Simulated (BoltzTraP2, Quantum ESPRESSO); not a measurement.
# Carriers in NiO2, part 2 of 6

How do electrons and holes move in NiO2? Find the band edges, their curvature and the transport coefficients against doping.

Quantum ESPRESSO 7.5; DFT PBEsol, scalar-relativistic, plane waves, PseudoDojo norm-conserving pseudopotentials.

So far, gap on the ground-state mesh (eV): step 2 (a first look on a coarse mesh) 0.935.

### 3. Relaxing the structure

Band edges move by tens of meV for each per cent of volume, so cell and ions are relaxed before anything is read from the bands.

relax.in

```
 &control
    calculation='vc-relax',
    prefix='x',
    outdir='./tmp',
    pseudo_dir='./pseudo',
    tprnfor=.true.,
    tstress=.true.,
    forc_conv_thr=2.0d-05,
    etot_conv_thr=1.0d-07,
    nstep=40,
 /
 &system
    ibrav=0,
    nat=3,
    ntyp=2,
    ecutwfc=98.0,
    occupations='fixed',
    nbnd=17,
 /
 &electrons
    conv_thr=1.0d-11,
    mixing_beta=0.7,
    electron_maxstep=100,
 /
 &ions
 /
 &cell
    press_conv_thr=0.1,
 /
ATOMIC_SPECIES
 Ni     58.6934  Ni.upf
 O      15.9990  O.upf
CELL_PARAMETERS angstrom
     2.798781865    0.000000000    0.000000000
    -1.399390933    2.423816195    0.000000000
     0.000000000    0.000000000    4.618273000
ATOMIC_POSITIONS crystal
 Ni     0.000000000   0.000000000   0.500000000
 O      0.666666667   0.333333333   0.706039000
 O      0.333333333   0.666666667   0.293961000
K_POINTS automatic
 12 12 6 0 0 0
```

Run with:

```console
$ OMP_NUM_THREADS=1 mpirun -n 4 pw.x -nk 4 -in relax.in > relax.out
```

The log of the run:

```text
[banner, memory and clock lines left out]
Program PWSCF v.7.5

     Message from routine setup:
     using ibrav=0 with symmetry is DISCOURAGED, use correct ibrav instead

     G-vector sticks info

     bravais-lattice index     =            0
     lattice parameter (alat)  =       5.2889  a.u.
     unit-cell volume          =     211.4194 (a.u.)^3
     number of atoms/cell      =            3
     number of atomic types    =            2
     number of electrons       =        30.00
     number of Kohn-Sham states=           17
     kinetic-energy cutoff     =      98.0000  Ry
     charge density cutoff     =     392.0000  Ry
     scf convergence threshold =      1.0E-11
     mixing beta               =       0.7000
     number of iterations used =            8  plain     mixing
     energy convergence thresh.=      1.0E-07
     force convergence thresh. =      2.0E-05
     press convergence thresh. =      1.0E-01
     Exchange-correlation= PBESOL
                           (   1   4  10   8   0   0   0)
     nstep                     =           40

     celldm(1)=   5.288931  celldm(2)=   0.000000  celldm(3)=   0.000000
     celldm(4)=   0.000000  celldm(5)=   0.000000  celldm(6)=   0.000000

     crystal axes: (cart. coord. in units of alat)
               a(1) = (   1.000000   0.000000   0.000000 )
               a(2) = (  -0.500000   0.866025   0.000000 )
               a(3) = (   0.000000   0.000000   1.650101 )

     reciprocal axes: (cart. coord. in units 2 pi/alat)
               b(1) = (  1.000000  0.577350 -0.000000 )
               b(2) = (  0.000000  1.154701  0.000000 )
               b(3) = (  0.000000 -0.000000  0.606023 )

     PseudoPot. # 1 for Ni read from file:
     ./pseudo/Ni.upf
     Pseudo is Norm-conserving + core correction, Zval = 18.0
     Using radial grid of 1356 points,  6 beta functions with:
                l(1) =   0
                l(2) =   0
                l(3) =   1
                l(4) =   1
                l(5) =   2
                l(6) =   2

     PseudoPot. # 2 for O  read from file:
     ./pseudo/O.upf
     Pseudo is Norm-conserving + core correction, Zval =  6.0
     Using radial grid of  936 points,  5 beta functions with:
                l(1) =   0
                l(2) =   0
                l(3) =   1
                l(4) =   1
                l(5) =   2

     atomic species   valence    mass     pseudopotential
     Ni               18.00    58.69340     Ni( 1.00)
     O                 6.00    15.99900     O ( 1.00)

     12 Sym. Ops., with inversion, found

   Cartesian axes

     site n.     atom                  positions (alat units)
         1        Ni     tau(   1) = (   0.0000000   0.0000000   0.8250505  )
         2        O      tau(   2) = (   0.5000000   0.2886751   1.1650357  )
         3        O      tau(   3) = (  -0.0000000   0.5773503   0.4850654  )

     number of k points=   100

     Number of k-points >= 100: set verbosity='high' to print them.

     Dense  grid:    27619 G-vectors     FFT dimensions: (  36,  36,  60)

     Initial potential from superposition of free atoms

     starting charge      29.9998, renormalised to      30.0000
     Starting wfcs are   18 randomized atomic wfcs

     per-process dynamical memory:    46.2 Mb

     Self-consistent Calculation

     iteration #  1     ecut=    98.00 Ry     beta= 0.70
     Davidson diagonalization with overlap
     ethr =  1.00E-02,  avg # of iterations =  2.0

     total energy              =    -400.61025032 Ry
     estimated scf accuracy    <       0.75264679 Ry

     iteration #  2     ecut=    98.00 Ry     beta= 0.70
     Davidson diagonalization with overlap
     ethr =  2.51E-03,  avg # of iterations =  2.0

     total energy              =    -400.42194512 Ry
     estimated scf accuracy    <       6.40855719 Ry

     iteration #  3     ecut=    98.00 Ry     beta= 0.70
     Davidson diagonalization with overlap
     ethr =  2.51E-03,  avg # of iterations =  2.0

     total energy              =    -401.07090677 Ry
     estimated scf accuracy    <       0.02451797 Ry

     iteration #  4     ecut=    98.00 Ry     beta= 0.70
     Davidson diagonalization with overlap
     ethr =  8.17E-05,  avg # of iterations =  2.0

     total energy              =    -401.07787623 Ry
     estimated scf accuracy    <       0.00177701 Ry

     iteration #  5     ecut=    98.00 Ry     beta= 0.70
     Davidson diagonalization with overlap
     ethr =  5.92E-06,  avg # of iterations =  1.3

     total energy              =    -401.07787834 Ry
     estimated scf accuracy    <       0.00033134 Ry

     iteration #  6     ecut=    98.00 Ry     beta= 0.70
     Davidson diagonalization with overlap
     ethr =  1.10E-06,  avg # of iterations =  1.4

     total energy              =    -401.07791975 Ry
     estimated scf accuracy    <       0.00000393 Ry

     iteration #  7     ecut=    98.00 Ry     beta= 0.70
     Davidson diagonalization with overlap
     ethr =  1.31E-08,  avg # of iterations =  2.9

     total energy              =    -401.07792146 Ry
     estimated scf accuracy    <       0.00000134 Ry

     iteration #  8     ecut=    98.00 Ry     beta= 0.70
     Davidson diagonalization with overlap
     ethr =  4.48E-09,  avg # of iterations =  1.9

     total energy              =    -401.07792134 Ry
     estimated scf accuracy    <       0.00000051 Ry

     iteration #  9     ecut=    98.00 Ry     beta= 0.70
     Davidson diagonalization with overlap
     ethr =  1.69E-09,  avg # of iterations =  2.0

     total energy              =    -401.07792144 Ry
     estimated scf accuracy    <          6.9E-09 Ry

     iteration # 10     ecut=    98.00 Ry     beta= 0.70
     Davidson diagonalization with overlap
     ethr =  2.31E-11,  avg # of iterations =  2.0

     total energy              =    -401.07792144 Ry
     estimated scf accuracy    <          2.4E-09 Ry

     iteration # 11     ecut=    98.00 Ry     beta= 0.70
     Davidson diagonalization with overlap
     ethr =  8.07E-12,  avg # of iterations =  1.0

     total energy              =    -401.07792144 Ry
     estimated scf accuracy    <          5.4E-11 Ry

     iteration # 12     ecut=    98.00 Ry     beta= 0.70
     Davidson diagonalization with overlap
     ethr =  1.81E-13,  avg # of iterations =  2.0

     End of self-consistent calculation

     Number of k-points >= 100: set verbosity='high' to print the bands.

     highest occupied, lowest unoccupied level (ev):     7.4125    8.2492

!    total energy              =    -401.07792144 Ry
     estimated scf accuracy    <          7.7E-12 Ry

     The total energy is the sum of the following terms:
[...]
Computing stress (Cartesian axis) and pressure

          total   stress  (Ry/bohr**3)                   (kbar)     P=       -0.02
  -0.00000013  -0.00000000  -0.00000000           -0.02       -0.00       -0.00
  -0.00000000  -0.00000013  -0.00000000           -0.00       -0.02       -0.00
  -0.00000000  -0.00000000  -0.00000010           -0.00       -0.00       -0.02

     Energy error            =      5.3E-09 Ry
     Gradient error          =      3.3E-06 Ry/Bohr
     Cell gradient error     =      1.9E-02 kbar

     bfgs converged in  16 scf cycles and  15 bfgs steps
     (criteria: energy <  1.0E-07 Ry, force <  2.0E-05 Ry/Bohr, cell <  1.0E-01 kbar)

     End of BFGS Geometry Optimization

     Final enthalpy           =    -401.0791564944 Ry

     File ./tmp/x.bfgs deleted, as requested
Begin final coordinates
     new unit-cell volume =    216.58688 a.u.^3 (    32.09486 Ang^3 )
     density =      4.69223 g/cm^3

CELL_PARAMETERS (angstrom)
   2.785240992  -0.000000000  -0.000000000
  -1.392620497   2.412089455  -0.000000000
   0.000000000   0.000000000   4.777265325

ATOMIC_POSITIONS (crystal)
Ni              -0.0000000000       -0.0000000000        0.5000000000
O                0.6666666670        0.3333333330        0.6948331002
O                0.3333333330        0.6666666670        0.3051668998
End final coordinates

     Writing config-only to output data dir ./tmp/x.save/ :
     XML data file

     Final scf calculation at the relaxed structure.
     The G-vectors are recalculated for the final unit cell
     Results may differ from those at the preceding step.

     G-vector sticks info

     bravais-lattice index     =            0
     lattice parameter (alat)  =       5.2889  a.u.
     unit-cell volume          =     216.5869 (a.u.)^3
     number of atoms/cell      =            3
     number of atomic types    =            2
     number of electrons       =        30.00
     number of Kohn-Sham states=           17
     kinetic-energy cutoff     =      98.0000  Ry
     charge density cutoff     =     392.0000  Ry
     scf convergence threshold =      1.0E-13
     mixing beta               =       0.7000
     number of iterations used =            8  plain     mixing
     press convergence thresh. =      1.0E-01
     Exchange-correlation= PBESOL
                           (   1   4  10   8   0   0   0)

     celldm(1)=   5.288931  celldm(2)=   0.000000  celldm(3)=   0.000000
     celldm(4)=   0.000000  celldm(5)=   0.000000  celldm(6)=   0.000000

     crystal axes: (cart. coord. in units of alat)
               a(1) = (   0.995162  -0.000000  -0.000000 )
               a(2) = (  -0.497581   0.861835  -0.000000 )
               a(3) = (   0.000000   0.000000   1.706909 )

     reciprocal axes: (cart. coord. in units 2 pi/alat)
               b(1) = (  1.004862  0.580157 -0.000000 )
               b(2) = (  0.000000  1.160314 -0.000000 )
               b(3) = (  0.000000  0.000000  0.585854 )

     PseudoPot. # 1 for Ni read from file:
     ./pseudo/Ni.upf
     Pseudo is Norm-conserving + core correction, Zval = 18.0
     Using radial grid of 1356 points,  6 beta functions with:
                l(1) =   0
                l(2) =   0
                l(3) =   1
                l(4) =   1
                l(5) =   2
                l(6) =   2

     PseudoPot. # 2 for O  read from file:
     ./pseudo/O.upf
     Pseudo is Norm-conserving + core correction, Zval =  6.0
     Using radial grid of  936 points,  5 beta functions with:
                l(1) =   0
                l(2) =   0
                l(3) =   1
                l(4) =   1
                l(5) =   2

     atomic species   valence    mass     pseudopotential
     Ni               18.00    58.69340     Ni( 1.00)
     O                 6.00    15.99900     O ( 1.00)

     12 Sym. Ops., with inversion, found

   Cartesian axes

     site n.     atom                  positions (alat units)
         1        Ni     tau(   1) = (   0.0000000   0.0000000   0.8534544  )
         2        O      tau(   2) = (   0.4975809   0.2872785   1.1860167  )
         3        O      tau(   3) = (  -0.0000000   0.5745570   0.5208921  )

     number of k points=   100

     Number of k-points >= 100: set verbosity='high' to print them.

     Dense  grid:    28413 G-vectors     FFT dimensions: (  36,  36,  60)

     Initial potential from superposition of free atoms

     starting charge      29.9998, renormalised to      30.0000
     Starting wfcs are   18 randomized atomic wfcs

     per-process dynamical memory:    46.6 Mb

     Self-consistent Calculation

[...]
total energy              =    -401.07914311 Ry
[...]
iteration #  6     ecut=    98.00 Ry     beta= 0.70
     Davidson diagonalization with overlap
     ethr =  7.84E-07,  avg # of iterations =  2.0

     total energy              =    -401.07918198 Ry
     estimated scf accuracy    <       0.00000761 Ry

     iteration #  7     ecut=    98.00 Ry     beta= 0.70
     Davidson diagonalization with overlap
     ethr =  2.54E-08,  avg # of iterations =  1.8

     total energy              =    -401.07918263 Ry
     estimated scf accuracy    <       0.00000056 Ry

     iteration #  8     ecut=    98.00 Ry     beta= 0.70
     Davidson diagonalization with overlap
     ethr =  1.88E-09,  avg # of iterations =  2.0

     total energy              =    -401.07918269 Ry
     estimated scf accuracy    <       0.00000002 Ry

     iteration #  9     ecut=    98.00 Ry     beta= 0.70
     Davidson diagonalization with overlap
     ethr =  7.49E-11,  avg # of iterations =  2.2

     total energy              =    -401.07918269 Ry
     estimated scf accuracy    <       0.00000001 Ry

     iteration # 10     ecut=    98.00 Ry     beta= 0.70
     Davidson diagonalization with overlap
     ethr =  3.36E-11,  avg # of iterations =  1.0

     total energy              =    -401.07918270 Ry
     estimated scf accuracy    <          2.5E-10 Ry

     iteration # 11     ecut=    98.00 Ry     beta= 0.70
     Davidson diagonalization with overlap
     ethr =  8.38E-13,  avg # of iterations =  2.0

     total energy              =    -401.07918270 Ry
     estimated scf accuracy    <          7.4E-12 Ry

     iteration # 12     ecut=    98.00 Ry     beta= 0.70
     Davidson diagonalization with overlap
     ethr =  1.00E-13,  avg # of iterations =  1.1

     total energy              =    -401.07918270 Ry
     estimated scf accuracy    <          1.3E-12 Ry

     iteration # 13     ecut=    98.00 Ry     beta= 0.70
     Davidson diagonalization with overlap
     ethr =  1.00E-13,  avg # of iterations =  1.0

     End of self-consistent calculation

     Number of k-points >= 100: set verbosity='high' to print the bands.

     highest occupied, lowest unoccupied level (ev):     7.0507    7.9826

!    total energy              =    -401.07918270 Ry
     estimated scf accuracy    <          7.9E-14 Ry

     The total energy is the sum of the following terms:
     one-electron contribution =    -345.33437078 Ry
     hartree contribution      =     184.94999284 Ry
     xc contribution           =     -58.60219414 Ry
     ewald contribution        =    -182.09261061 Ry

     convergence has been achieved in  13 iterations

     Forces acting on atoms (cartesian axes, Ry/au):

     atom    1 type  1   force =    -0.00000000   -0.00000000    0.00000000
     atom    2 type  2   force =    -0.00000000   -0.00000000   -0.00000568
     atom    3 type  2   force =     0.00000000    0.00000000    0.00000568

     Total force =     0.000008     Total SCF correction =     0.000000

     Computing stress (Cartesian axis) and pressure

          total   stress  (Ry/bohr**3)                   (kbar)     P=        0.46
   0.00000098   0.00000000   0.00000000            0.14        0.00        0.00
   0.00000000   0.00000098   0.00000000            0.00        0.14        0.00
   0.00000000   0.00000000   0.00000751            0.00        0.00        1.10

     XML data file, charge density, pseudopotentials, collected wavefunctions
```

Elapsed: 4.7 min, on 4 MPI ranks of Arm Neoverse V2, shared host; peak memory 0.09 GiB.

Relaxation path:

```tsv
step	energy less that of the first step (eV)	largest force (eV/Å)	volume (Å³)
1	0.0000	0.5061	31.33
2	-0.0133	0.0208	30.56
3	-0.0145	0.0618	30.75
4	-0.0147	0.0515	30.80
5	-0.0149	0.0263	30.85
6	-0.0150	0.0070	30.89
7	-0.0151	0.0072	30.95
8	-0.0152	0.0185	31.03
9	-0.0155	0.0282	31.14
10	-0.0158	0.0362	31.30
11	-0.0162	0.0412	31.53
12	-0.0166	0.0396	31.87
13	-0.0168	0.0240	32.13
14	-0.0168	0.0098	32.13
15	-0.0168	0.0001	32.10
16	-0.0168	0.0001	32.09
17	-0.0172	0.0001	32.09
```

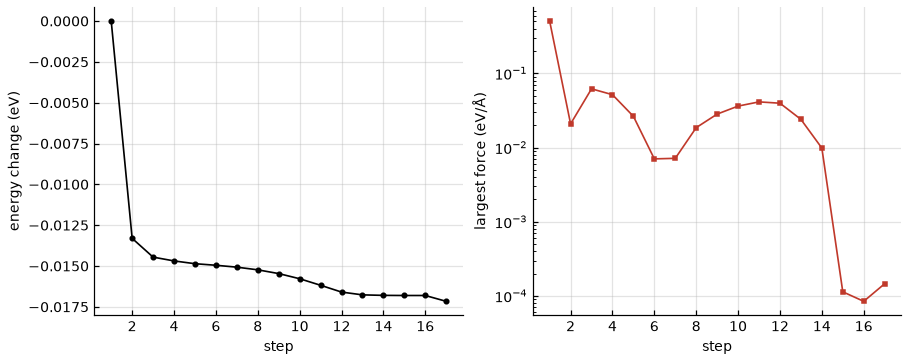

Energy and largest force along the relaxation.

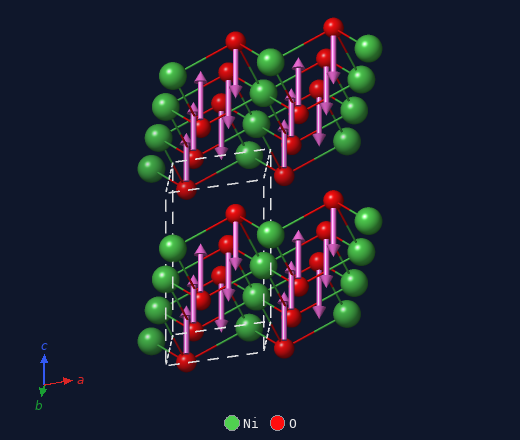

Displacements in the relaxation, exaggerated, measured against the changing cell; the longest in the cell stands for 0.05 Å. 2×3×2 cells are drawn. Some periodic images of atoms are drawn too.

```tsv
conventional cell, symmetrised	before	after	change
a (Å)	2.799	2.785	-0.5 %
b (Å)	2.799	2.785	-0.5 %
c (Å)	4.618	4.777	+3.4 %
volume (Å³/atom)	10.44	10.70	+2.4 %
```

The atoms that moved most (Å, as changes of fractional coordinates times the final cell):

```tsv
atom	dx	dy	dz	length
O3	0.000	0.000	0.054	0.054
O2	0.000	0.000	-0.054	0.054
```

The relaxed structure:

```
CELL_PARAMETERS angstrom
2.78524 0.00000 0.00000
-1.39262 2.41209 0.00000
0.00000 0.00000 4.77727
ATOMIC_POSITIONS crystal
Ni 0.00000 0.00000 0.50000
O 0.66667 0.33333 0.69483
O 0.33333 0.66667 0.30517
```

Numbers from this step:

```yaml
free_energy: -5456.9603 eV
energy_per_atom: -1818.9868 eV
volume_per_atom: 10.70 Å³
pressure: 0.04600 GPa
gap_on_the_ground_state_mesh: 0.9319 eV
```

The relaxation ends with a largest force of 1.5e-4 eV/Å.

[end of part 2 of 6]

[Launcher and loader lines and one remark on files are left out of these logs.]

[Logs are printed without paths, hosts, clocks, repeated set-up lines and the standing remarks that a program may print on its own settings, such as how far it seeks lower states.]

[Hosts, paths, dates, database ids (printed as entryN), source tags and the programs' standing remarks are cut or masked in the printed files.]
